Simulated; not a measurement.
# The self-interstitial Al_i (8-fold void) in Al2O3 (R-3c) at charge +3, part 2 of 2

Aim: the structure, spin and electronic states of Al_i (8-fold void) in Al2O3 (R-3c) with charge +3. The model is a cell of 80 host atoms with 1 Al put in.

Plane-wave PAW DFT, PBEsol; relaxation and single points of a defect supercell at fixed charge in a uniform background.

So far: The starting structure; Relaxation, PBEsol.

## (3) Levels and charges at this geometry

Level of this step: plane-wave PAW DFT, PBEsol; single point of a charged defect supercell on the structure relaxed with PBEsol; PAW set soft_1.

Defect states can disperse in a cell of this size, so the energy is taken again at a 2×2×2 shifted mesh, on the relaxed structure. This run also reports how far each state near the gap is spread.

The sampling is now a 2×2×2 shifted mesh.

Input file qp3.point/input.yaml:

```yaml
crystal:
  checkpoint: "../qp3.relax.run"
  host: checkpoint
total_charge: 3
basis:
  ecutwfc: 420
  xc_grid: 2
hamiltonian:
  xc: pbesol
  pseudopotentials: { kind: paw, paw: { folder: soft_1 }, xc_functional: pbe }
kpoints:
  mp_grid: { grid: [2, 2, 2], shift: [0.5, 0.5, 0.5] }
scf:
  occupations: { method: fermi_dirac, width: 0.01 }
  max_iter: 100
output:
  forces: true
  eigenvalues: true
  charged_corrections:
    epsilon: [3.29, 3.29, 3.26]
    static_epsilon: [9.66, 9.66, 11.75]
    defect_position: [0.494839, 0.495925, 0.009237]
  eigenstates: { localisation: true }
  populations: true
  band_densities: [{ bands: [v1, v1] }, { bands: [c1, c1] }]
  write_density: true
  write_potential: true
  volumetric_format: npy
checkpoint:
  read: "../qp3.relax.run"
  write: "../qp3.point.run"
  compress: false
  write_wavefunctions: false
  write_every: 100000
```

Run with:

```
> dft run input.yaml --threads 4 --pin off --max-ram 7536MiB --backend cpu --events-out ev --progress --plain --runs-dir out
```

Numbers of over 12 decimals in the logs are rounded to 6 here.

Output:

```text
[...]
crystal.checkpoint: the structure is that of <dir>, a `relax` run, at its step 5: its result, under pbesol at a charge of 3 e; 81 atoms read, 0 with a starting moment; crystal.structure_sha256 for this input is
[...]
Crystal: 81 atoms, lattice volume = 684.717 Å³
Basis set: ecut = 420 eV, 13355 PW (Γ), exchange–correlation on 144×144×144 points (8 copies of the dense FFT grid, shifted against one another)
Bands: 273, of which v1, the nominal top of the filled ones, is band 192 counted from 1 (191 counted from 0)
Symmetry: 1 space group operations
[...]
k-points: 4 of 8 (time reversal used)
[...]
SCF iter   6: F=-44386.483390 eV  HF=-44386.483390 eV  |F-HF|=2.35e-9  |Δ(HF+E_count)|=   5.59e-8  Δρ=1.12e-6  dr2=6.97e-9  ethr=2.60e-11  ⟨swp⟩=6.0  Hψ=5856  notcnv=0
SCF 1 converged in 6 iterations: F = -44386.483390 eV  dr2 = 6.97e-9
[...]
SCF converged after 6 iterations
Free energy (F): -44386.483390 eV
[...]
Internal energy: -44386.483390 eV  (E = F + TS)
E sigma→0 (E₀):  -44386.483390 eV
Fermi energy:    10.790104 eV
[...]
--- Forces (eV/Å), atoms counted from 1 ---
  atom   1  Al    -0.00086608    -0.00213885     0.00469367
  atom   2  Al    -0.00195162    -0.00176286    -0.00005445
  [... 7 atoms left out ...]
  atom  10  O     -0.00817044     0.00655785    -0.00691777
  [... 1 atom left out ...]
  atom  12  Al    -0.00352270     0.00186953     0.00596980
  [... 15 atoms left out ...]
  atom  28  O      0.00368642     0.01163203     0.00687007
  [... 7 atoms left out ...]
  atom  36  O      0.01175346     0.00309170    -0.00592133
  [... 10 atoms left out ...]
  atom  47  O     -0.00848476    -0.00655444     0.01105353
  [... 11 atoms left out ...]
  atom  59  O      0.00113038    -0.01125701    -0.00717453
  [... 3 atoms left out ...]
  atom  63  Al    -0.00147043     0.00491335    -0.00351135
  [... 11 atoms left out ...]
  atom  75  O      0.00920282    -0.00637133     0.00772230
  [... 5 atoms left out ...]
  atom  81  Al     0.00021840     0.00063681    -0.00402643
  max |Σ_I F_I| component: 1.59e-7 eV/Å
[...]
F Makov-Payne    = n/a  (the rows are of the electrons' constant alone; dft place-levels tells what screens the charge)
[...]
--- Band table (eV) ---
[...]
[... further k-points left out ...]
--- Löwdin populations: 81 sites ---
  site symbol       q [e]
     0     Al      1.7162
     1     Al      1.7101
  [... 7 atoms left out ...]
     9      O      6.7284
  [... 1 atom left out ...]
    11     Al      1.7403
  [... 15 atoms left out ...]
    27      O      6.7284
  [... 7 atoms left out ...]
    35      O      6.7284
  [... 10 atoms left out ...]
    46      O      6.7284
  [... 11 atoms left out ...]
    58      O      6.7284
  [... 3 atoms left out ...]
    62     Al      1.7403
  [... 11 atoms left out ...]
    74      O      6.7284
  [... 5 atoms left out ...]
    80     Al      1.7717
  spilling = 0.007826 (of n_electrons = 384.000000)
--- Band densities, each state counted as filled ---
  window                                       electrons  max residual (eV)  cut levels
  bands: [v1, v1]                               2.000000             3.0e-9           1
  bands: [c1, c1]                               2.000000             8.3e-5           0
```

Wall time 71 s (4 threads of Arm Neoverse V1, shared host); peak memory 3.4 GiB; 4.5 min of CPU time.

The column dr2 measures how far the density is from self-consistency, as an energy; F and HF (Harris–Foulkes) agree once it is small.

Under PBEsol at a 2×2×2 shifted mesh the largest force component on this structure is 0.02 eV/Å.

From eigenstates.tsv, first k-point; energies on the run's zero. The participation number counts the atoms that a state is spread over, of 81; bands count from 0.

```tsv
spin	band	energy (eV)	occupation	participation	largest share on	share
both	186	7.461	2.00	31.3	O37	0.09
both	187	7.464	2.00	34.2	O58	0.05
both	188	7.527	2.00	24.1	O7	0.11
both	189	7.527	2.00	24.1	O30	0.09
both	190	7.662	2.00	36.8	O7	0.05
both	191	7.662	2.00	36.8	O30	0.05
both	192	13.911	0.00	77.7	O10	0.02
both	193	15.373	0.00	77.0	O28	0.02
both	194	16.104	0.00	49.8	Al63	0.05
both	195	16.537	0.00	64.3	Al12	0.03
both	196	16.579	0.00	48.9	O28	0.05
```

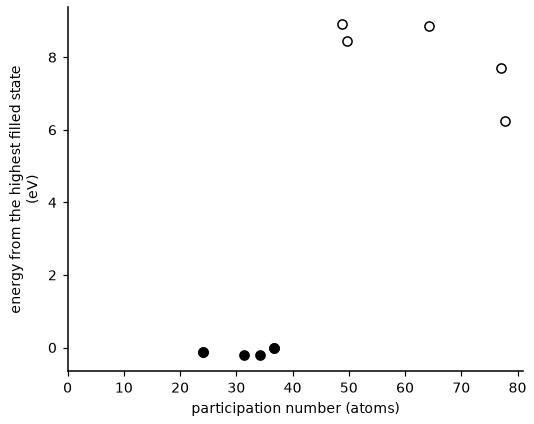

States next to the filling edge at the first k-point: energy against spread. Filled marks are occupied, open marks empty.

Under PBEsol at the first k-point of a 2×2×2 shifted mesh, the highest filled state is spread over 37 of 81 atoms, and the lowest empty one, 6.25 eV above it, is spread over 78 of 81 atoms.

Valence electrons by atom (Löwdin), nearest atoms first, with the excess over far atoms of the same element, which can also hold differences between inequivalent host sites (the log counts sites from 0):

```tsv
atom	distance from the centre (Å)	electrons	excess
Al81	0.08	1.772	0.056
O47	1.81	6.728	-0.034
O10	1.82	6.728	-0.034
O28	1.86	6.728	-0.034
O59	1.87	6.728	-0.034
O75	1.92	6.728	-0.034
O36	1.92	6.728	-0.034
Al63	2.31	1.740	0.025
```

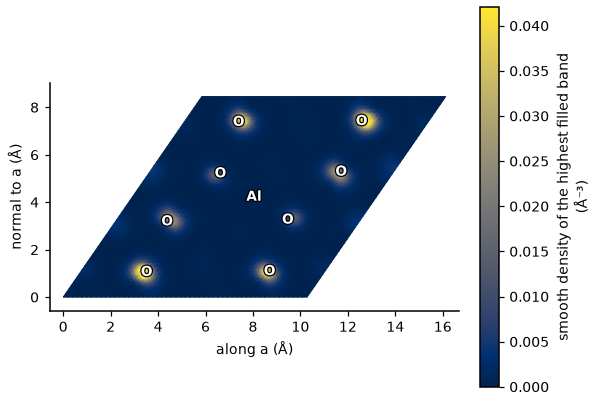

Smooth density of the highest filled band in the ac plane at fractional y = 0.496, through the centre, with atoms of O and Al within 0.45 Å of it.

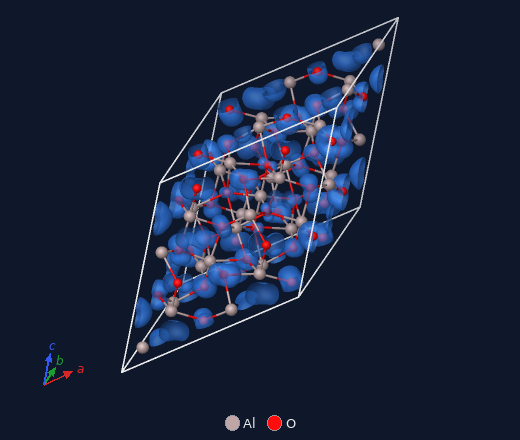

Surface of smooth density of the highest filled band = 0.0069 Å⁻³, which holds about 70 % of the integral of its size. Bonds to atoms that aren't drawn are left out.

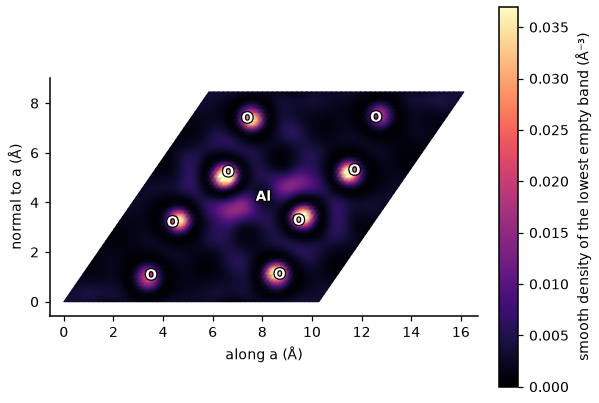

Smooth density of the lowest empty band in the ac plane at fractional y = 0.496, through the centre, with atoms of O and Al within 0.45 Å of it.

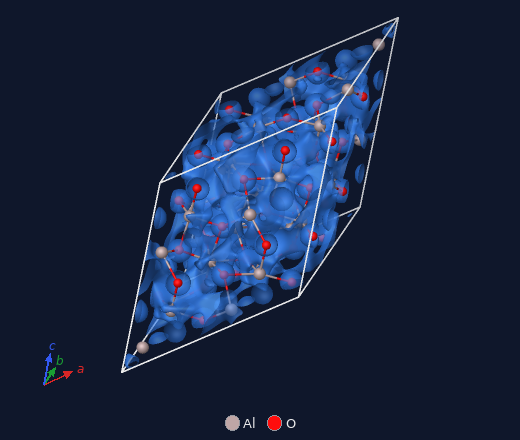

Surface of smooth density of the lowest empty band = 0.0025 Å⁻³, which holds about 70 % of the integral of its size. Bonds to atoms that aren't drawn are left out.

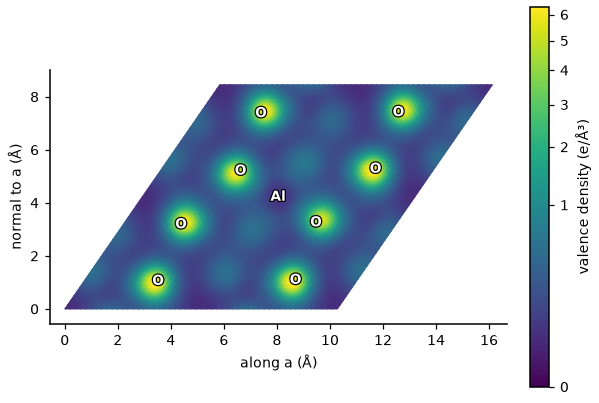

Valence density in the ac plane at fractional y = 0.496, through the centre, with atoms of O and Al within 0.45 Å of it. It is the smooth field of the valence electrons, not physical close to the nuclei. The colour scale is stretched toward low values.

From the caveats of place-levels on the PBEsol run of this state at a 2×2×2 shifted mesh, each cut to its opening words:

- charge +3: it parts from the run at its places by a charge that spreads by about 2.9 Å along one vector (1.4 Å or more is wide), by its potential at epsilon [3.29, 3.29, [...]
- charge +3: its displacements don't fall off away from the defect: farther atoms stand 0.031 Å off the host's places

## (4) Outcome

```yaml
charge: +3
total_moment: none, the run has no spin polarisation
energy_gained_in_the_first_finished_relaxation_of_this_state_as_set_up: 11.40 eV, from the start as set up
largest_displacement_from_the_places_given_at_the_start: 0.39 Å
neighbours_of_al81: O 1.87, O 1.87, O 1.87, O 1.87, O 1.87, O 1.87 Å
highest_filled_state_at_the_first_k_point: spread over 37 of 81 atoms
lowest_empty_state_at_the_first_k_point: 6.25 eV above it, spread over 78 of 81 atoms
```

In words: At charge +3 the cell relaxes by 11.40 eV from its start (a figure that depends in part on that start) in its first finished relaxation; after the last one (PBEsol) atoms stand up to 0.39 Å from the places given at the start; at the first k-point the highest filled state is spread over 37 of 81 atoms and the lowest empty one lies 6.25 eV above it. place-levels (PBEsol) holds charge +3 at 0 μB, and puts (+3/+2) at 5.86 eV (no change of the lowest state) above the valence top, with a gap of 6.04 eV. The energy fell by 11.401 eV from the randomly displaced start; against the sites as typed, Al12 ends farthest off, by 0.39 Å, once the mean shift is taken out. Against a neutral run at the same places, place-levels reads the difference in charge as wide (2.94 Å where it is widest against the cell, wide from 1.36 Å); the carrier so read can be that of either run. What this leaves open: PBEsol makes the gap too small and tends to spread out bound carriers.

[Logs are printed without paths, hosts, clocks, repeated set-up lines and the standing remarks that a program may print on its own settings, such as how far it seeks lower states.]

[Hosts, paths, dates, database ids (printed as entryN), source tags and the programs' standing remarks are cut or masked in the printed files.]

[A defect's name tells the site on which it was built; relaxed atoms can leave that site.]

[For some hosts the program warned that the k-mesh of the response run may be too coarse for force constants and the static dielectric constant; such warnings are not shown here.]
